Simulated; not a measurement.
Single-point calculation of SrAlGeH

SrAlGeH (P3m1, 4 atoms in the cell), computed with DFT LDA, scalar-relativistic, plane waves, PAW, no spin polarisation.

The structure derives from a Materials Project entry. Figures and captions count atoms from 1; the log counts them from 0 in places.

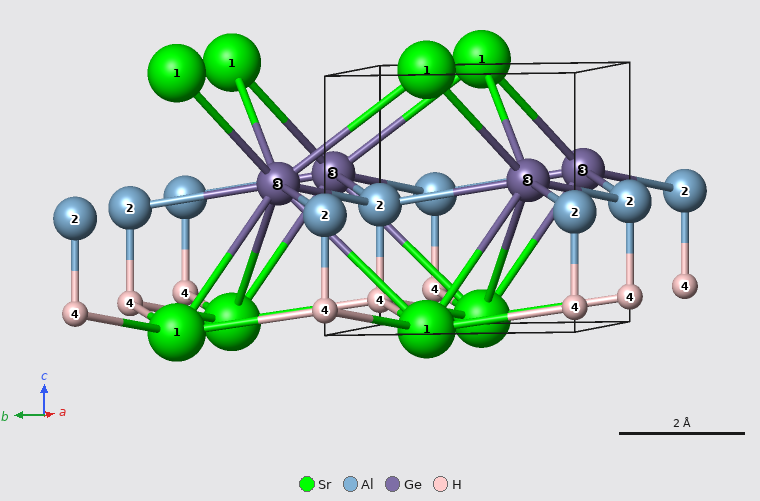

*The input geometry (ball-and-stick view of the cell of the calculation, repeated 2 × 2 × 1, seen at an oblique angle; atoms are numbered from 1 in the order of the input).*

Input:
```yaml
crystal:
  lattice:
    - [4.2318, 0.0, 0.0]
    - [-2.1159, 3.6648463037, 0.0]
    - [0.0, 0.0, 4.1847]
  atoms:
    - { symbol: Sr, position: [0.3333333333, 0.6666666667, 0.0065853268] }
    - { symbol: Al, position: [0.0, 0.0, 0.4636708828] }
    - { symbol: Ge, position: [0.6666666667, 0.3333333333, 0.562602503] }
    - { symbol: H, position: [0.0, 0.0, 0.0963392873] }
basis:
  ecutwfc: 520.0
kpoints:
  mp_grid: { grid: [9, 9, 8] }
hamiltonian:
  xc: lda
  pseudopotentials: { kind: paw }
scf:
  occupations: { method: gaussian, width: 0.05 }
output:
  forces: true
  stress: true
  eigenvalues: true
  write_density: true
  write_potential: true
  elf: true
  volumetric_format: npy
```

Run on 1 thread of Arm Neoverse N1, 98 GiB of memory available, shared host.

Command:
```bash
dft run input.yaml --threads 1 --pin off --max-ram 2048MiB --backend cpu --events-out ev --progress --plain --runs-dir out
```

The program's output:
```
Engine: dft, aarch64-unknown-linux-gnu
Pseudopotentials: kind: paw
Pseudopotential: Sr, paw, valence charge 10, recommended cutoff 420 eV (normal), Sr.paw
Pseudopotential: Al, paw, valence charge 3, recommended cutoff 420 eV (normal), Al.paw
Pseudopotential: Ge, paw, valence charge 14, recommended cutoff 420 eV (normal), Ge.paw
Pseudopotential: H, paw, valence charge 1, recommended cutoff 420 eV (normal), H.paw
Functional definition: SPW92
  exchange = slater_x
  correlation = pw_c
Crystal: 4 atoms, lattice volume = 64.900 Å³
Basis set: ecut = 520 eV, 1737 PW (Γ)
Bands: 18, of which v1, the nominal top of the filled ones, is band 14 counted from 1 (13 counted from 0)
Symmetry: 6 space group operations
Space group: P3m1 (ITA 156), of the structure as read, at distance tolerance 4.0e-5 Å
k-points: 81 of 648 (time reversal used)
Non-local potential: Sr, projectors of the file, l = 0: 3, l = 1: 2, l = 2: 2
Non-local potential: Al, projectors of the file, l = 0: 2, l = 1: 2, l = 2: 1
Non-local potential: Ge, projectors of the file, l = 0: 2, l = 1: 2, l = 2: 3, l = 3: 1
Non-local potential: H, projectors of the file, l = 0: 2, l = 1: 1
PAW form: soft (Blöchl's): semilocal exchange-correlation on the pseudo side does not see the compensation charge
PAW frozen core: Sr, regenerated for the run's functional, and the local potential with it (the file was generated under x = pbe(κ = 0.804, μ = 0.2195149727645171), c = pbe(β = 0.06672455060314922))
PAW frozen core: Al, regenerated for the run's functional, and the local potential with it (the file was generated under x = pbe(κ = 0.804, μ = 0.2195149727645171), c = pbe(β = 0.06672455060314922))
PAW frozen core: Ge, regenerated for the run's functional, and the local potential with it (the file was generated under x = pbe(κ = 0.804, μ = 0.2195149727645171), c = pbe(β = 0.06672455060314922))
PAW one-centre angular grid: Sr, 110 points (default); XC on 64 Gauss nodes
PAW one-centre angular grid: Al, 110 points (default); XC on 64 Gauss nodes
PAW one-centre angular grid: Ge, 590 points (default); XC on 64 Gauss nodes
PAW one-centre angular grid: H, 110 points (default); XC on 64 Gauss nodes
Initial density: superposition of atomic densities (neutral atoms: chi_scale 0, normalization atom), corrected by the library's trained network
Initial wavefunctions: pseudopotential atomic-orbital guess
Functional: x = slater, c = lda
SCF iter   1: F=—  HF=-8190.491038 eV  |F-HF|=—  |Δ(HF+E_count)|=         —  Δρ=7.40e-3  dr2=2.73e-2  ethr=1.77e-3  ⟨swp⟩=7.0  Hψ=8940  notcnv=0
preconditioner: auto → Resta (q_TF=auto, 2.372 Å⁻¹)  ε∞=3.2  [insulator: Δε(μ)=0.522 eV  Ē_g=12.310 eV  σ=0.050 eV  W_gap=1.00  n_scr=20 (ndim 8)  ℏωp=18.4 eV  f_vac=0.000  D(μ)=0.00/eV (n_scr^D=0)  ε∞_Penn≈3.2]
SCF iter   2: F=—  HF=-8190.482827 eV  |F-HF|=—  |Δ(HF+E_count)|=   8.21e-3  Δρ=3.33e-3  dr2=5.63e-3  ethr=9.73e-5  ⟨swp⟩=2.2  Hψ=2508  notcnv=0
SCF iter   3: F=—  HF=-8190.480983 eV  |F-HF|=—  |Δ(HF+E_count)|=   1.84e-3  Δρ=4.92e-4  dr2=1.15e-4  ethr=2.01e-5  ⟨swp⟩=2.0  Hψ=1784  notcnv=0
SCF iter   4: F=—  HF=-8190.480975 eV  |F-HF|=—  |Δ(HF+E_count)|=   8.32e-6  Δρ=1.50e-4  dr2=1.24e-5  ethr=4.11e-7  ⟨swp⟩=2.1  Hψ=2487  notcnv=0
SCF iter   5: F=—  HF=-8190.480971 eV  |F-HF|=—  |Δ(HF+E_count)|=   3.60e-6  Δρ=5.51e-5  dr2=2.23e-6  ethr=4.44e-8  ⟨swp⟩=2.0  Hψ=2511  notcnv=0
SCF iter   6: F=—  HF=-8190.480969 eV  |F-HF|=—  |Δ(HF+E_count)|=   1.82e-6  Δρ=1.60e-5  dr2=1.34e-7  ethr=7.98e-9  ⟨swp⟩=2.0  Hψ=2511  notcnv=0
SCF iter   7: F=-8190.480969 eV  HF=-8190.480969 eV  |F-HF|=1.00e-8  |Δ(HF+E_count)|=   3.83e-9  Δρ=4.58e-6  dr2=1.44e-8  ethr=3.57e-10  ⟨swp⟩=11.4  Hψ=11962  notcnv=0
SCF 1 converged in 7 iterations: F = -8190.480969 eV  dr2 = 1.44e-8
  greatest PAW one-centre occupation: 0.998 electrons in one spin orbital (limit 2), on the Ge atom at site 2 (counted from 0), in its partial waves of l = 2
SCF converged after 7 iterations
Free energy (F): -8190.480969 eV
Harris-Foulkes:  -8190.480969 eV  (|F-HF|=1.00e-8)
Internal energy: -8190.480969 eV  (E = F + TS)
E sigma→0 (E₀):  -8190.480969 eV
Fermi energy:    9.626540 eV
--- Per-component energies (eV) ---
  E_band       = -188.927291
  E_kinetic    = 402.016617
  E_local      = -3116.253573  (includes V_loc(G=0)·N_el)
  E_nonlocal   = 640.957195
  E_hartree    = 1261.962754
  E_xc         = -298.920030
  E_vxc        = -272.902123  (∫ρ·V_xc dr)
  E_paw        = -4983.191324  (= ΣΔE_a)
  E_vpaw       = -366.670016  (= ΣTr[D̂ρ^β])
  E_aug_tail   = -0.000292  (compensation charges beyond the density's cutoff)
  E_ewald      = -2099.310494
  E_core_change = 2.258178  (= ΣΔE_core)
  E_smearing   = -0.000000  (= −TS)
  E_closure    = 0.000000  (closes the sum)
  Σ components = -8190.480969   (vs F -8190.480969, Δ=0.00e0)
--- Forces (eV/Å), atoms counted from 1 ---
  atom   1  Sr     0.00000000     0.00000000     0.07161699
  atom   2  Al     0.00000000     0.00000000     1.91736063
  atom   3  Ge     0.00000000    -0.00000000    -0.13278499
  atom   4  H      0.00000000    -0.00000000    -1.85621837
  max |Σ_I F_I| component: 2.57e-5 eV/Å
--- Stress (GPa, compression-positive) ---
        1.971752       0.000000      -0.000000
        0.000000       1.971752       0.000000
       -0.000000       0.000000      16.202904
  P = ⅓ Tr σ = 6.7155 GPa (67.155 kbar)
--- Band table (eV; the first three rows and the last of 81) ---
  k-point 0: bands = ["-25.1972", "-14.4620", "-14.4620", "-14.3975", "-14.3975", "-14.3880", "-7.4025", "-7.2605", "-7.2605", "-1.1987", "4.6480", "7.9125", "7.9125", "8.6762", "10.2720", "12.2899", "12.2899", "14.0376"]
  k-point 1: bands = ["-25.1958", "-14.4619", "-14.4619", "-14.3977", "-14.3977", "-14.3876", "-7.4490", "-7.2571", "-7.2571", "-1.0526", "4.3983", "8.0036", "8.0036", "8.6529", "10.5668", "11.7600", "11.7600", "14.1642"]
  k-point 2: bands = ["-25.1924", "-14.4617", "-14.4617", "-14.3983", "-14.3983", "-14.3865", "-7.5571", "-7.2489", "-7.2489", "-0.6609", "3.7638", "8.2539", "8.2539", "8.7701", "11.0502", "11.0502", "11.1405", "13.0827"]
  k-point 80: bands = ["-25.1706", "-14.4597", "-14.4592", "-14.4014", "-14.3981", "-14.3814", "-7.5505", "-7.4599", "-7.4168", "1.0602", "2.8176", "4.8775", "6.5381", "7.8096", "11.9134", "13.1915", "14.0117", "15.4901"]
```

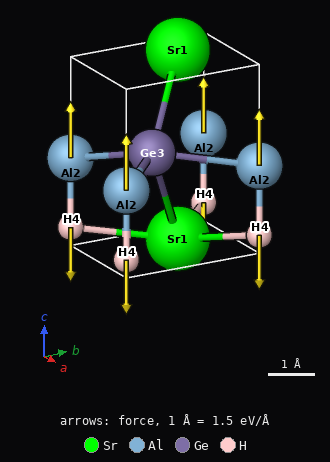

*Forces on the atoms as yellow arrows (ball-and-stick view of the cell of the calculation, seen slightly off an axis; atoms are numbered from 1 in the order of the input); the smallest are left out.*

The largest act on Al2 (1.92 eV/Å); H4 (1.86 eV/Å). The geometry is not a stationary point of this energy.

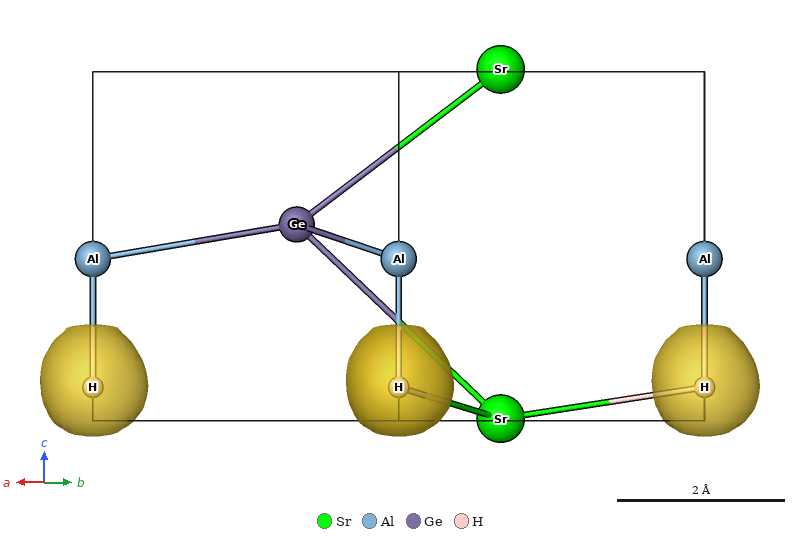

*Isosurface of the ELF at 0.9 (yellow), seen along [110]. Core shells and regions of very low density are left out. Sticks mark near contacts. The outline is the cell set on symmetry axes.*

Values along the shortest contacts: Al–H (1.54 Å): the ELF climbs to about 1 towards the hydrogen, as it does in any bond to H. Sr–H (2.47 Å): the ELF climbs to about 1 towards the hydrogen. In a PAW calculation such maps are meaningful between the atoms, not at the nuclei.

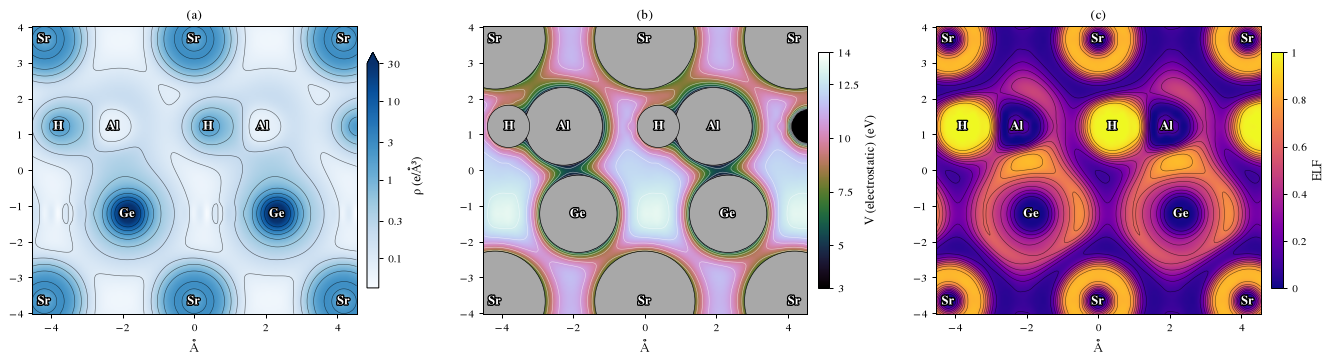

*(a) valence charge density (pseudo); (b) electrostatic potential (local pseudopotential plus Hartree) felt by an electron; (c) ELF on the (110) plane of the conventional cell. Grey discs, where drawn, cover atomic cores.*

Al–H (1.54 Å): ρ at the midpoint is about 0.43 e/Å³; the ELF climbs to about 1 towards the hydrogen. Sr–H (2.47 Å): the density is about 0.22 e/Å³ at the midpoint, with its minimum of 0.15 e/Å³ about 1.5 Å from Sr; the ELF climbs to about 1 towards the hydrogen. Al–Ge (2.48 Å): the density is about 0.4 e/Å³ at the midpoint; the ELF peaks at about 0.85 between the atoms, which marks localised, shared-pair bonding. Sr–Ge (3.07 Å): the density is about 0.16 e/Å³ at the midpoint; the ELF peaks at about 0.55 in the valence shell of Ge, 1.2 Å from its nucleus, and drops to about 0.10 between the two atoms (ionic bonding with no shared pair). Sr–Ge (3.37 Å): the density is about 0.12 e/Å³ at the midpoint; the ELF peaks at about 0.60 in the valence shell of Ge, 1.3 Å from its nucleus, and drops to about 0.10 between the two atoms (a largely ionic contact). Away from the nuclei the density in this plane falls to 0.04 e/Å³ at its lowest. The strong features right at Sr lie inside the PAW spheres (semicore, d or f shells) and say nothing about bonding. Outside the cores the potential energy rises away from the atoms and is highest about 2.0 Å from the nearest atoms; outside the discs it spans about 10 eV, and its zero is arbitrary.

Summary:

- outcome: converged
- space group (tolerance 0.01 Å): P3m1 (156)
- electrons treated: 28
- free energy: −8190.4810 eV
- Fermi energy: 9.627 eV
- gap on the k-point mesh: 0.54 eV
- pressure: 6.72 GPa
- largest force (length of the vector): 1.917 eV/Å
- wall time: 33 s
- peak memory: 0.41 GiB
